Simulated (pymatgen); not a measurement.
# CaHg₂ with part of its Ca replaced by Sr

CaHg₂ (space group P6/mmm, No. 191); a = 4.950 Å and c = 3.582 Å (computed by DFT). Kinematic patterns for neutrons of 1.5402 Å, with 50 % of the Ca atoms replaced at random by Sr. Each pattern is scaled to its strongest line.

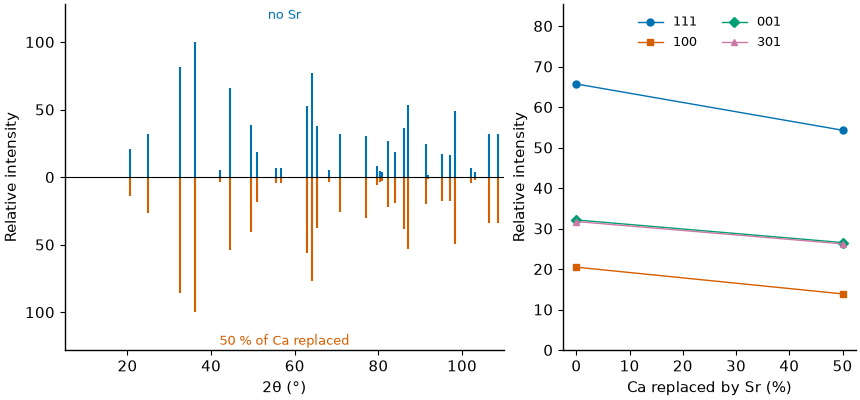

(111) at 44.45° changes most, from 66 % of the strongest line to 54 %. For neutrons Ca has a scattering length of 4.7 fm and Sr one of 7.0 fm, so the site's average goes to 5.9 fm. The cell was kept fixed, so the lines stay where they are; in a real solid solution the lattice constants would change too and shift them. The structure is taken as given: this run doesn't tell whether it is the form that the compound takes at room conditions.

What the underlying runs cost (pymatgen, neutron powder pattern, CaHg2): 2 runs, 1.5 s each, on 1 thread of Intel Xeon Platinum 8488C (Sapphire Rapids), shared host.
